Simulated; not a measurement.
# C3H5NSi: a spread of methods and bases

Aim: run C3H5NSi under a spread of inputs, and see what each costs and gives.

Computed with an electronic-structure code, Gaussian basis. Level: the settings change from run to run.

**1. The geometry**

An earlier PBE0-D4 in a triple-zeta def2 set relaxation fixed the geometry.

10 atoms, charge 0, spin multiplicity 1.

Atoms are counted from 1 here; the program's logs count them from 0.

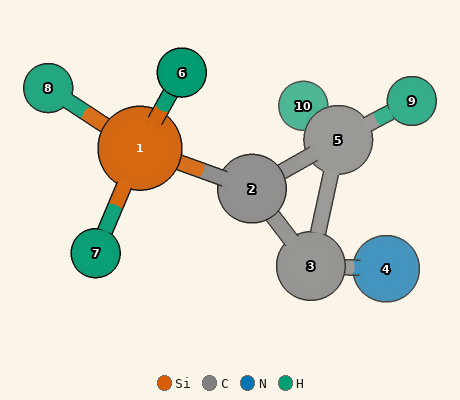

The structure; silicon orange, carbon grey, nitrogen blue, hydrogen teal; atoms are numbered from 1 in the order of the file.

**2. PBE0-DH/def2-SVP**

This run has high accuracy, the search for lower states set to light.

Contents of in.yaml:

```yaml
crystal:
  periodic: [false, false, false]
  atoms:
    - {symbol: Si, position_ang: [-0.758319, -1.481813, -0.439154]}
    - {symbol: C, position_ang: [0.307524, -0.068903, -0.049011]}
    - {symbol: C, position_ang: [1.475034, 0.550754, -0.099657]}
    - {symbol: N, position_ang: [1.933128, 1.652676, 0.222973]}
    - {symbol: C, position_ang: [0.275919, 1.377657, 0.520970]}
    - {symbol: H, position_ang: [-1.422873, -2.009953, 0.781707]}
    - {symbol: H, position_ang: [0.114010, -2.526020, -1.029890]}
    - {symbol: H, position_ang: [-1.829534, -1.117048, -1.405203]}
    - {symbol: H, position_ang: [0.203861, 1.453402, 1.599965]}
    - {symbol: H, position_ang: [-0.215551, 2.118146, -0.099800]}
basis:
  gaussian: {orbitals: def2-SVP}
hamiltonian: {xc: {name: PBE0-DH}}
accuracy: high
scf: {lower_state_search: light}
```

Command:

```bash
$ dft run in.yaml --threads 2 --pin off --events-out ev --progress --plain --max-ram 4352MiB
```

Log:

```text
Functional definition: PBE0-DH
  name "PBE0-DH"
  cite "Brémond & Adamo, J. Chem. Phys. 135, 024106 (2011) doi:10.1063/1.3604569"
  cite "Perdew, Burke & Ernzerhof, Phys. Rev. Lett. 77, 3865 (1996) doi:10.1103/PhysRevLett.77.3865"
  parameter a = 1/2
  parameter c = 1/8
  exchange = (1 - a)*pbe_x + a*exact_x
  correlation = (1 - c)*pbe_c + c*(mp2_os + mp2_ss)
2351 factors; integrals over basis functions are off by at most 3.8e-9 eV
mean field evaluation 1: about -12534.0073 eV, gradient 2.8e1 eV
mean field evaluation 2: about -12534.5890 eV, gradient 2.7e1 eV
mean field evaluation 4: about -12536.4999 eV, gradient 4.2e0 eV
mean field evaluation 8: about -12536.5456 eV, gradient 5.9e-1 eV
mean field evaluation 16: about -12536.5466 eV, gradient 1.9e-4 eV
mean field -12536.54657372 eV, -460.7095890078 hartree, gradient 1.0e-8 eV, S^2 0.000000; 0 other end points of the search recorded, 0 dependent functions left out
9 core orbitals not correlated: weight in the atoms' cores, before any rotation towards them, 1.000 or more for the frozen orbitals, at most 0.000 for the correlated occupied ones
reference -12536.54657537 eV, -460.7095890682 hartree; 13, 13 occupied and 77, 77 virtual orbitals, 2351 factors
second order -22.57463318 eV of doubles, -0.00000000 eV of singles
Total energy: -12539.36840451 eV, -460.8132893767 hartree
```

It took 6 s on 2 threads of AMD EPYC 7B13, shared host.

**3. PBEsol/x2c-TZVPPall**

Set apart from the defaults: atoms shaken by 0.08 Å, D3(BJ) dispersion.

Contents of in.yaml:

```yaml
crystal:
  periodic: [false, false, false]
  atoms:
    - {symbol: Si, position_ang: [-0.685643, -1.427280, -0.387757]}
    - {symbol: C, position_ang: [0.293743, -0.173936, -0.081395]}
    - {symbol: C, position_ang: [1.369016, 0.534248, -0.228340]}
    - {symbol: N, position_ang: [1.912440, 1.492584, 0.257491]}
    - {symbol: C, position_ang: [0.258879, 1.394999, 0.591849]}
    - {symbol: H, position_ang: [-1.447289, -2.030874, 0.791044]}
    - {symbol: H, position_ang: [0.060055, -2.385132, -1.073345]}
    - {symbol: H, position_ang: [-1.870158, -1.134551, -1.346557]}
    - {symbol: H, position_ang: [0.294048, 1.503599, 1.586681]}
    - {symbol: H, position_ang: [-0.197207, 2.201902, -0.076084]}
basis:
  gaussian: {orbitals: x2c-TZVPPall}
hamiltonian: {xc: {name: PBEsol}, dispersion: d3bj}
output: {forces: true}
```

Launched as before.

Log, cut to the lines that bear on the results:

```text
Functional definition: PBEsol
  name "PBEsol"
  cite "Perdew et al., Phys. Rev. Lett. 100, 136406 (2008) doi:10.1103/PhysRevLett.100.136406"
  cite "Perdew, Burke & Ernzerhof, Phys. Rev. Lett. 77, 3865 (1996) doi:10.1103/PhysRevLett.77.3865"
  parent pbesol
[...]
1292 factors; their error is unknown
[...]
mean field -12530.71778758 eV, -460.4953850679 hartree, gradient 2.5e-5 eV, S^2 0.000000; 0 other end points of the search recorded, 0 dependent functions left out
[...]
reference -12530.71782784 eV, -460.4953865476 hartree; 22, 22 occupied and 214, 214 virtual orbitals, 1292 factors
Total energy: -12530.80487119 eV, -460.4985853315 hartree
Relativity: scalar
Atom 0 at    -0.685643    -1.427280    -0.387757 Å, force    -6.147908    -3.443510    -0.745646 eV/Å
Atom 1 at     0.293743    -0.173936    -0.081395 Å, force     1.405725     4.787887     1.507532 eV/Å
Atom 2 at     1.369016     0.534248    -0.228340 Å, force    -0.149341    -1.837104     0.292858 eV/Å
Atom 3 at     1.912440     1.492584     0.257491 Å, force     1.919957     3.760146     0.573157 eV/Å
Atom 4 at     0.258879     1.394999     0.591849 Å, force     0.585161    -0.539120    -5.963275 eV/Å
Atom 5 at    -1.447289    -2.030874     0.791044 Å, force     0.467156     0.152127    -0.103910 eV/Å
Atom 6 at     0.060055    -2.385132    -1.073345 Å, force     1.278514    -1.582823    -0.882234 eV/Å
Atom 7 at    -1.870158    -1.134551    -1.346557 Å, force     0.439954     0.013655     0.325180 eV/Å
Atom 8 at     0.294048     1.503599     1.586681 Å, force    -0.091374    -0.164122     4.011318 eV/Å
Atom 9 at    -0.197207     2.201902    -0.076084 Å, force     0.292156    -1.147136     0.985020 eV/Å
Dipole moment:    -0.152225     0.207689     0.136758 e Å
```

Wall time 3.3 s (2 threads of AMD EPYC 7B13, shared host).

Largest force 7.086 eV/Å, dipole 1.40 D.

**4. wB97/aug-pcseg-2**

Contents of in.yaml:

```yaml
crystal:
  periodic: [false, false, false]
  atoms:
    - {symbol: Si, position_ang: [-0.758319, -1.481813, -0.439154]}
    - {symbol: C, position_ang: [0.307524, -0.068903, -0.049011]}
    - {symbol: C, position_ang: [1.475034, 0.550754, -0.099657]}
    - {symbol: N, position_ang: [1.933128, 1.652676, 0.222973]}
    - {symbol: C, position_ang: [0.275919, 1.377657, 0.520970]}
    - {symbol: H, position_ang: [-1.422873, -2.009953, 0.781707]}
    - {symbol: H, position_ang: [0.114010, -2.526020, -1.029890]}
    - {symbol: H, position_ang: [-1.829534, -1.117048, -1.405203]}
    - {symbol: H, position_ang: [0.203861, 1.453402, 1.599965]}
    - {symbol: H, position_ang: [-0.215551, 2.118146, -0.099800]}
basis:
  gaussian: {orbitals: aug-pcseg-2}
hamiltonian: {xc: {name: wB97}}
output: {forces: true}
```

Same command.

Log, cut to the lines that bear on the results:

```text
Functional definition: wB97
  name "wB97"
  cite "Chai & Head-Gordon, J. Chem. Phys. 128, 084106 (2008) doi:10.1063/1.2834918"
  cite "Becke, J. Chem. Phys. 107, 8554 (1997) doi:10.1063/1.475007"
[...]
  # The coefficients of nought are those of the uniform gas.
[...]
      + integral(e_c_pw_opposite_spin*poly(b97_u_opposite, 1, cos1, cos2, cos3, cos4))
1427 factors; their error is unknown
819 factors; integrals over basis functions are off by at most 3.7e-5 eV
[...]
mean field -12556.38041308 eV, -461.4384691602 hartree, gradient 8.8e-5 eV, S^2 0.000000; 0 other end points of the search recorded, 0 dependent functions left out
[...]
reference -12556.38039368 eV, -461.4384684475 hartree; 22, 22 occupied and 327, 327 virtual orbitals, 1427 factors
Total energy: -12556.38039368 eV, -461.4384684475 hartree
Atom 0 at    -0.758319    -1.481813    -0.439154 Å, force    -0.117625    -0.178335    -0.049020 eV/Å
Atom 1 at     0.307524    -0.068903    -0.049011 Å, force     0.059596     0.126354     0.032594 eV/Å
Atom 2 at     1.475034     0.550754    -0.099657 Å, force     0.025765     0.054973     0.019946 eV/Å
Atom 3 at     1.933128     1.652676     0.222973 Å, force    -0.206289    -0.098969     0.008464 eV/Å
Atom 4 at     0.275919     1.377657     0.520970 Å, force     0.180311     0.037051    -0.024942 eV/Å
Atom 5 at    -1.422873    -2.009953     0.781707 Å, force     0.042161     0.031107    -0.065027 eV/Å
Atom 6 at     0.114010    -2.526020    -1.029890 Å, force    -0.050856     0.047138     0.028193 eV/Å
Atom 7 at    -1.829534    -1.117048    -1.405203 Å, force     0.067394    -0.013163     0.053359 eV/Å
Atom 8 at     0.203861     1.453402     1.599965 Å, force    -0.007673     0.009143    -0.031551 eV/Å
Atom 9 at    -0.215551     2.118146    -0.099800 Å, force     0.007216    -0.015299     0.027984 eV/Å
Dipole moment:    -0.353794    -0.045971     0.057421 e Å
```

It took 20 s on 2 threads of AMD EPYC 7B13, shared host; peak memory 1.1 GiB.

Largest force 0.229 eV/Å, dipole 1.74 D.

**5. wB97M-V/6-31G***

Set apart from the defaults: atoms shaken by 0.15 Å, high accuracy.

Contents of in.yaml:

```yaml
crystal:
  periodic: [false, false, false]
  atoms:
    - {symbol: Si, position_ang: [-0.998866, -1.621483, -0.338243]}
    - {symbol: C, position_ang: [0.240732, -0.040866, 0.020023]}
    - {symbol: C, position_ang: [1.425181, 0.556745, -0.436205]}
    - {symbol: N, position_ang: [2.137353, 1.531436, 0.181011]}
    - {symbol: C, position_ang: [0.246372, 1.544490, 0.707003]}
    - {symbol: H, position_ang: [-1.276839, -1.871532, 1.119613]}
    - {symbol: H, position_ang: [0.333008, -2.625168, -0.976439]}
    - {symbol: H, position_ang: [-1.904564, -0.864705, -1.249224]}
    - {symbol: H, position_ang: [0.022471, 1.319908, 1.505446]}
    - {symbol: H, position_ang: [-0.467067, 2.000477, -0.248752]}
basis:
  gaussian: {orbitals: "6-31G*"}
hamiltonian: {xc: {name: wB97M-V}}
accuracy: high
output: {forces: true}
```

The command is unchanged.

Log, cut to the lines that bear on the results:

```text
Functional definition: wB97M-V
  name "wB97M-V"
  cite "Mardirossian & Head-Gordon, J. Chem. Phys. 144, 214110 (2016) doi:10.1063/1.4952647"
  cite "Becke, J. Chem. Phys. 107, 8554 (1997) doi:10.1063/1.475007"
  cite "Vydrov & Van Voorhis, J. Chem. Phys. 133, 244103 (2010) doi:10.1063/1.3521275"
  # Of w^i u^j: cxij and so on, Table III.
[...]
  gx(w, u) = 1 - cx + cx01*u + cx10*w
  gss(w, u) = css00 + css04*u^4 + css10*w + css20*w^2 + css43*w^4*u^3
  gos(w, u) = cos00 + cos10*w + (cos20 + cos21*u)*w^2 + (cos60 + cos61*u)*w^6
[...]
      + integral(e_c_pw_mod_opposite_spin*gos(b97_w_opposite, b97_u_opposite)) + vv10(b, c)
2104 factors; integrals over basis functions are off by at most 3.8e-9 eV
393 factors; integrals over basis functions are off by at most 3.7e-9 eV
[...]
Atom 0 at    -0.998866    -1.621483    -0.338243 Å, force     5.043050     2.176993     0.089820 eV/Å
Atom 1 at     0.240732    -0.040866     0.020023 Å, force     1.045240    -0.350257    -2.079287 eV/Å
Atom 2 at     1.425181     0.556745    -0.436205 Å, force    -1.808909     2.522784     6.844403 eV/Å
Atom 3 at     2.137353     1.531436     0.181011 Å, force    -3.522565    -1.805636    -2.216522 eV/Å
Atom 4 at     0.246372     1.544490     0.707003 Å, force     4.090146     1.547336   -22.528489 eV/Å
Atom 5 at    -1.276839    -1.871532     1.119613 Å, force    -0.641052    -0.464409    -0.773526 eV/Å
Atom 6 at     0.333008    -2.625168    -0.976439 Å, force    -2.773692     1.342801     0.871694 eV/Å
Atom 7 at    -1.904564    -0.864705    -1.249224 Å, force    -0.553754    -1.108609     0.071336 eV/Å
Atom 8 at     0.022471     1.319908     1.505446 Å, force    -3.251534    -3.477403    15.826690 eV/Å
Atom 9 at    -0.467067     2.000477    -0.248752 Å, force     2.373068    -0.383599     3.893881 eV/Å
Dipole moment:    -0.885159    -0.435610    -0.071218 e Å
```

It took 35 s on 2 threads of AMD EPYC 7B13, shared host; peak memory 0.62 GiB.

Largest force 22.949 eV/Å, dipole 4.75 D.

**6. SPW92/def2-TZVPP**

This run has atoms shaken by 0.08 Å.

Contents of in.yaml:

```yaml
crystal:
  periodic: [false, false, false]
  atoms:
    - {symbol: Si, position_ang: [-0.840680, -1.596210, -0.413410]}
    - {symbol: C, position_ang: [0.384432, -0.047796, 0.005602]}
    - {symbol: C, position_ang: [1.526894, 0.553807, 0.047015]}
    - {symbol: N, position_ang: [2.074532, 1.616526, 0.285105]}
    - {symbol: C, position_ang: [0.133340, 1.423133, 0.677279]}
    - {symbol: H, position_ang: [-1.392305, -2.119515, 0.715173]}
    - {symbol: H, position_ang: [-0.086383, -2.530844, -1.019553]}
    - {symbol: H, position_ang: [-1.795217, -1.080376, -1.352840]}
    - {symbol: H, position_ang: [0.257647, 1.397593, 1.681935]}
    - {symbol: H, position_ang: [-0.109212, 1.976313, -0.208944]}
basis:
  gaussian: {orbitals: def2-TZVPP}
hamiltonian: {xc: {name: SPW92}}
```

The command is unchanged.

Log:

```text
Functional definition: SPW92
  name "SPW92"
  cite "Dirac, Proc. Camb. Phil. Soc. 26, 376 (1930) doi:10.1017/S0305004100016108"
  cite "Slater, Phys. Rev. 81, 385 (1951) doi:10.1103/PhysRev.81.385"
  cite "Perdew & Wang, Phys. Rev. B 45, 13244 (1992) doi:10.1103/PhysRevB.45.13244"
  exchange = slater_x
  correlation = pw_c
1278 factors; their error is unknown
mean field evaluation 1: about -12472.7455 eV, gradient 6.2e1 eV
mean field evaluation 2: about -12448.5384 eV, gradient 1.1e2 eV
mean field evaluation 4: about -12480.2768 eV, gradient 3.0e1 eV
mean field evaluation 8: about -12482.3155 eV, gradient 1.7e-1 eV
mean field evaluation 16: about -12482.2874 eV, gradient 6.5e-4 eV
mean field -12482.28743201 eV, -458.7156023281 hartree, gradient 4.6e-5 eV, S^2 0.000000; 0 other end points of the search recorded, 0 dependent functions left out
reference -12482.28747184 eV, -458.7156037917 hartree; 22, 22 occupied and 214, 214 virtual orbitals, 1278 factors
Total energy: -12482.28747184 eV, -458.7156037917 hartree
```

It took 1.5 s on 2 threads of AMD EPYC 7B13, shared host.

**7. r2SCAN0/STO-3G**

This run has D3(BJ) dispersion, the search for lower states set to off.

Contents of in.yaml:

```yaml
crystal:
  periodic: [false, false, false]
  atoms:
    - {symbol: Si, position_ang: [-0.758319, -1.481813, -0.439154]}
    - {symbol: C, position_ang: [0.307524, -0.068903, -0.049011]}
    - {symbol: C, position_ang: [1.475034, 0.550754, -0.099657]}
    - {symbol: N, position_ang: [1.933128, 1.652676, 0.222973]}
    - {symbol: C, position_ang: [0.275919, 1.377657, 0.520970]}
    - {symbol: H, position_ang: [-1.422873, -2.009953, 0.781707]}
    - {symbol: H, position_ang: [0.114010, -2.526020, -1.029890]}
    - {symbol: H, position_ang: [-1.829534, -1.117048, -1.405203]}
    - {symbol: H, position_ang: [0.203861, 1.453402, 1.599965]}
    - {symbol: H, position_ang: [-0.215551, 2.118146, -0.099800]}
basis:
  gaussian: {orbitals: STO-3G}
hamiltonian: {xc: {name: r2SCAN0}, dispersion: d3bj}
scf: {lower_state_search: off}
```

Launched as before.

Log, cut to the lines that bear on the results:

```text
Warning: the engine holds no damping parameters fitted to this dispersion correction and functional, so the run takes those fitted to r2scan0 beside the three-body term, which d3bj leaves out (hamiltonian.dispersion, under Limitations)
Functional definition: r2SCAN0
  name "r2SCAN0"
  cite "Bursch, Neugebauer, Ehlert & Grimme, J. Chem. Phys. 156, 134105 (2022) doi:10.1063/5.0086040"
  cite "Furness, Kaplan, Ning, Perdew & Sun, J. Phys. Chem. Lett. 11, 8208 (2020) doi:10.1021/acs.jpclett.0c02405"
  cite "Furness, Kaplan, Ning, Perdew & Sun, J. Phys. Chem. Lett. 11, 9248 (2020) doi:10.1021/acs.jpclett.0c03077"
  parent r2scan
[...]
444 factors; integrals over basis functions are off by at most 3.3e-5 eV
[...]
mean field -12401.53572568 eV, -455.7480318558 hartree, gradient 5.9e-6 eV, S^2 0.000000; 0 other end points of the search recorded, 0 dependent functions left out
reference -12401.53573046 eV, -455.7480320314 hartree; 22, 22 occupied and 12, 12 virtual orbitals, 444 factors
Total energy: -12401.60572085 eV, -455.7506041309 hartree
Checks for a lower state left out: stability, starts, cluster_reference, orbital_swaps, neighbouring_geometries, increment
```

It took 0.65 s on 2 threads of AMD EPYC 7B13, shared host.

**8. PBE0-DH/cc-pVTZ-DK**

This run has charge +1, multiplicity 2, finite nuclei.

in.yaml: that of step 7 with these lines changed.

```diff
@@ -14,4 +14,6 @@
 basis:
-  gaussian: {orbitals: STO-3G}
-hamiltonian: {xc: {name: r2SCAN0}, dispersion: d3bj}
-scf: {lower_state_search: off}
+  gaussian: {orbitals: cc-pVTZ-DK, nuclear_model: gaussian}
+total_charge: 1
+magnetization: {spin_polarized: true, initial_magnetization: 1}
+hamiltonian: {xc: {name: PBE0-DH}}
+output: {forces: true}
```

Launched as before.

Log, cut to the lines that bear on the results:

```text
Functional definition: PBE0-DH
  name "PBE0-DH"
  cite "Brémond & Adamo, J. Chem. Phys. 135, 024106 (2011) doi:10.1063/1.3604569"
  cite "Perdew, Burke & Ernzerhof, Phys. Rev. Lett. 77, 3865 (1996) doi:10.1103/PhysRevLett.77.3865"
[...]
1296 factors; integrals over basis functions are off by at most 8.6e-4 eV
[...]
mean field -12554.70521292 eV, -461.3769066898 hartree, gradient 4.3e-6 eV, S^2 0.807238; 0 other end points of the search recorded, 0 dependent functions left out
9 core orbitals not correlated: weight in the atoms' cores, before any rotation towards them, 1.000 or more for the frozen orbitals, at most 0.000 for the correlated occupied ones
reference -12554.70523306 eV, -461.3769074301 hartree; 13, 12 occupied and 202, 203 virtual orbitals, 1296 factors
second order -25.35336637 eV of doubles, -0.00000000 eV of singles
[...]
Relativity: scalar
Atom 0 at    -0.758319    -1.481813    -0.439154 Å, force    -1.421590    -2.361307    -0.637666 eV/Å
Atom 1 at     0.307524    -0.068903    -0.049011 Å, force     0.045352     0.961114     0.316253 eV/Å
Atom 2 at     1.475034     0.550754    -0.099657 Å, force     2.246855     1.212025    -0.028907 eV/Å
Atom 3 at     1.933128     1.652676     0.222973 Å, force    -0.504798    -1.598631    -0.518197 eV/Å
Atom 4 at     0.275919     1.377657     0.520970 Å, force    -0.888295     0.973302     0.627227 eV/Å
Atom 5 at    -1.422873    -2.009953     0.781707 Å, force     0.286011     0.394054     0.086348 eV/Å
Atom 6 at     0.114010    -2.526020    -1.029890 Å, force     0.108414     0.317497     0.108969 eV/Å
Atom 7 at    -1.829534    -1.117048    -1.405203 Å, force     0.303781     0.410133     0.120913 eV/Å
Atom 8 at     0.203861     1.453402     1.599965 Å, force    -0.099453    -0.131356    -0.089715 eV/Å
Atom 9 at    -0.215551     2.118146    -0.099800 Å, force    -0.076278    -0.176831     0.014775 eV/Å
Dipole moment:    -0.148564     0.218078     0.127170 e Å
```

Wall time 28 s (2 threads of AMD EPYC 7B13, shared host); peak memory 1.1 GiB.

Largest force 2.829 eV/Å, ⟨S²⟩ 0.807.

**9. CAM-B3LYP/def2-mTZVPP**

Set apart from the defaults: multiplicity 3, density fitting with def2-universal-jkfit, a grid of angular degree 47.

in.yaml: that of step 8 with these lines changed.

```diff
@@ -14,6 +14,5 @@
 basis:
-  gaussian: {orbitals: cc-pVTZ-DK, nuclear_model: gaussian}
-total_charge: 1
-magnetization: {spin_polarized: true, initial_magnetization: 1}
-hamiltonian: {xc: {name: PBE0-DH}}
+  gaussian: {orbitals: def2-mTZVPP, fitting: {mean_field: def2-universal-jkfit}, final_grid: {core_spheres: 20, valence_spheres: 16, degree: 47}}
+magnetization: {spin_polarized: true, initial_magnetization: 2}
+hamiltonian: {xc: {name: CAM-B3LYP}}
 output: {forces: true}
```

Same command.

Log, cut to the lines that bear on the results:

```text
Functional definition: CAM-B3LYP
  name "CAM-B3LYP"
  cite "Yanai, Tew & Handy, Chem. Phys. Lett. 393, 51 (2004) doi:10.1016/j.cplett.2004.06.011"
  cite "Iikura, Tsuneda, Yanai & Hirao, J. Chem. Phys. 115, 3540 (2001) doi:10.1063/1.1383587"
  cite "Becke, Phys. Rev. A 38, 3098 (1988) doi:10.1103/PhysRevA.38.3098"
  cite "Lee, Yang & Parr, Phys. Rev. B 37, 785 (1988) doi:10.1103/PhysRevB.37.785"
  cite "Vosko, Wilk & Nusair, Can. J. Phys. 58, 1200 (1980) doi:10.1139/p80-159"
[...]
  # Exact exchange under (alpha + beta erf(omega r))/r, Becke's under what is left of 1/r.
[...]
520 factors; integrals over basis functions are off by at most 4.0e-1 eV
520 factors; integrals over basis functions are off by at most 1.2e-5 eV
[...]
mean field -12551.48793440 eV, -461.2586738851 hartree, gradient 4.0e-5 eV, S^2 2.036830; 0 other end points of the search recorded, 0 dependent functions left out
[...]
Atom 0 at    -0.758319    -1.481813    -0.439154 Å, force    -0.079141    -0.684546    -0.221821 eV/Å
Atom 1 at     0.307524    -0.068903    -0.049011 Å, force    -3.701265     1.692004     1.520676 eV/Å
Atom 2 at     1.475034     0.550754    -0.099657 Å, force     6.602485    -5.630277    -3.876889 eV/Å
Atom 3 at     1.933128     1.652676     0.222973 Å, force    -1.082851     3.379667     1.616936 eV/Å
Atom 4 at     0.275919     1.377657     0.520970 Å, force    -1.256622     0.783830     0.651494 eV/Å
Atom 5 at    -1.422873    -2.009953     0.781707 Å, force     0.162131     0.166894    -0.070797 eV/Å
Atom 6 at     0.114010    -2.526020    -1.029890 Å, force    -0.144754    -0.021203     0.014811 eV/Å
Atom 7 at    -1.829534    -1.117048    -1.405203 Å, force     0.210522     0.119879     0.118462 eV/Å
Atom 8 at     0.203861     1.453402     1.599965 Å, force    -0.400544     0.168209    -0.055081 eV/Å
Atom 9 at    -0.215551     2.118146    -0.099800 Å, force    -0.309960     0.025542     0.302209 eV/Å
Dipole moment:    -0.688837    -0.104170     0.119338 e Å
```

It took 6 s on 2 threads of AMD EPYC 7B13, shared host.

Largest force 9.504 eV/Å, dipole 3.39 D, ⟨S²⟩ 2.037.

**10. All runs side by side**

```csv
level,charge,multiplicity,geometry,functions,energy (eV),time
PBE0-DH/def2-SVP,0,1,relaxed,99,-12539.368,6 s
PBEsol/x2c-TZVPPall,0,1,shaken,236,-12530.805,3.3 s
wB97/aug-pcseg-2,0,1,relaxed,349,-12556.380,20 s
wB97M-V/6-31G*,0,1,shaken,89,-12546.086,35 s
SPW92/def2-TZVPP,0,1,shaken,236,-12482.287,1.5 s
r2SCAN0/STO-3G,0,1,relaxed,34,-12401.606,0.65 s
PBE0-DH/cc-pVTZ-DK,1,2,relaxed,224,-12557.874,28 s
CAM-B3LYP/def2-mTZVPP,0,3,relaxed,133,-12551.488,6 s
```

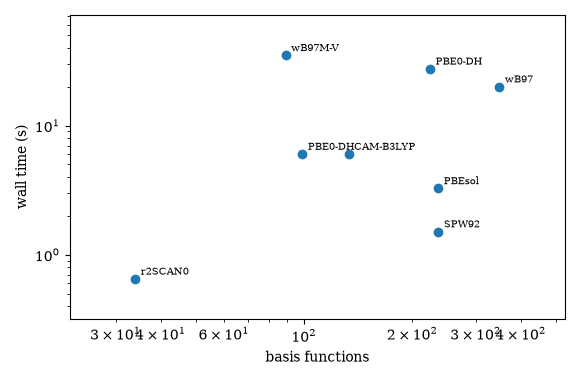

Wall time against the number of basis functions (shared host).

**11. Outcome**

| quantity | value |
| --- | --- |
| runs | 8 |
| quickest | r2SCAN0/STO-3G, 0.65 s |
| slowest | wB97M-V/6-31G*, 35 s |
| spread of total energies, same state and geometry | 154.8 eV |

**Reading.** wB97M-V/6-31G* took 54 times as long as r2SCAN0/STO-3G. The jobs differ in tasks and options as well as level. Total energies at one charge and spin differ by 155 eV between levels, so only differences within one level mean anything. At the PBE0-D4/def2-TZVP geometry and in the same state, runs without warnings or point charges leave forces up to 0.23 eV/Å (wB97/aug-pcseg-2), against 22.9 eV/Å where the atoms were moved.
